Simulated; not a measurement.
Consider MnH2O2, space group P1.

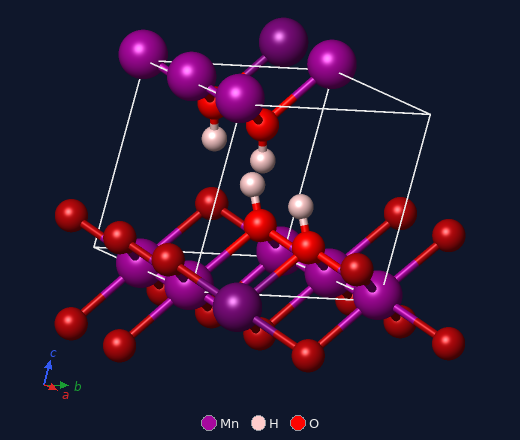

The structure (manganese purple, hydrogen pink, oxygen red). Some periodic images of atoms are drawn too.

The cell holds 10 atoms: 2 Mn, 4 H and 4 O. Its edges and angles: a = 6.740 Å, b = 5.839 Å, c = 6.133 Å, α = 56.3°, β = 54.6°, γ = 30.1°.

```xyz
10
Lattice="6.7402 0.0000 0.0000 5.0529 2.9255 0.0000 3.5496 0.6622 4.9579" Properties=species:S:1:pos:R:3 pbc="T T T"
Mn    3.2103    0.0324    0.1145
Mn    6.5804    0.0324    0.1145
H     9.7160    1.9861    2.1369
H     6.3459    1.9861    2.1369
H     8.1294    1.7224    3.0539
H     4.7593    1.7224    3.0539
O     9.9319    1.9722    1.1860
O     6.5618    1.9722    1.1860
O     8.4548    1.7183    3.9718
O     5.0847    1.7183    3.9718
```

Level of theory: LDA with U = 4 eV on Mn d; plane-wave spin-polarised DFT, collinear, default PAW files, self-consistent single point. Run with cutoff 420 eV, 7×8×5 k-mesh, Fermi-Dirac occupations, smearing width 0.1 eV, search for lower states off, initial order antiferro q=(1/2,1/2,1/2) +-, supercell matrix ([2, 0, 0], [1, 1, 0], [1, 0, 1]), start orbitals matrices of the lowest run, PAW set soft 2, starting moments 4.5 -4.5 0 0 0 0 0 0 0 0 μB. Functional: LDA with U = 4 eV on Mn d. The cell is a computed entry of a database, at its computed volume; whether it is the phase that this substance takes at low temperature was not checked, so the results belong to this structure alone. The program's own search for lower states was off in the run that this rests on.

**Question.** What does the calculation give for the site moment?

Opposed moments of equal size cancel, so the cell has no net moment. Symmetry leaves 5 kinds of site among the 10 atoms, and equivalent atoms carry values of equal size. Of the site moment by atom, the largest in size is 4.26 μB, on Mn1.

Site moment by atom:

```tsv
atom	site moment (μB)
Mn1	4.26
Mn2	-4.26
H3	0.00
H4	0.00
H5	0.00
H6	0.00
O7	0.01
O8	-0.01
O9	-0.01
O10	0.01
```

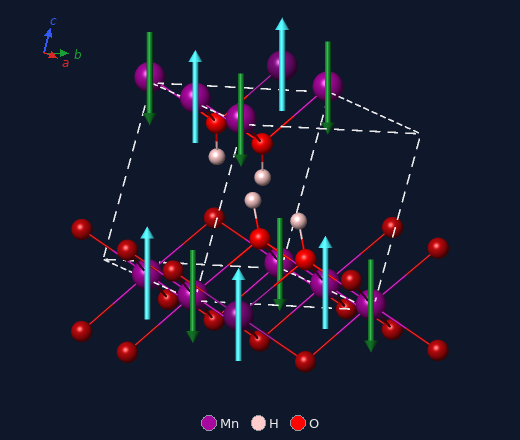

Site moment as arrows, the longest 4.26 μB. Up and down stand for the sign. Arrows give size and sign along the axis of quantisation, drawn up and down the page. The two directions have two colours.

Run time: 22 s on 4 threads of Arm Neoverse V1, shared host (SCF, LDA+U, spin-polarised, MnH2O2, 10 atoms, k-mesh 7×8×5, cutoff 420 eV).

[Logs and program files are shortened in this print: banners, set-up blocks, solver, clock and traceback lines can be left out without a mark of their own.]

[Logs are printed without paths, hosts, clocks, repeated set-up lines and the standing remarks that a program may print on its own settings, such as how far it seeks lower states.]

[Hosts, paths, dates, database ids (printed as entryN), source tags and the programs' standing remarks are cut or masked in the printed files.]

[Where a cell is said to come from a database of computed structures, the database is the Materials Project.]
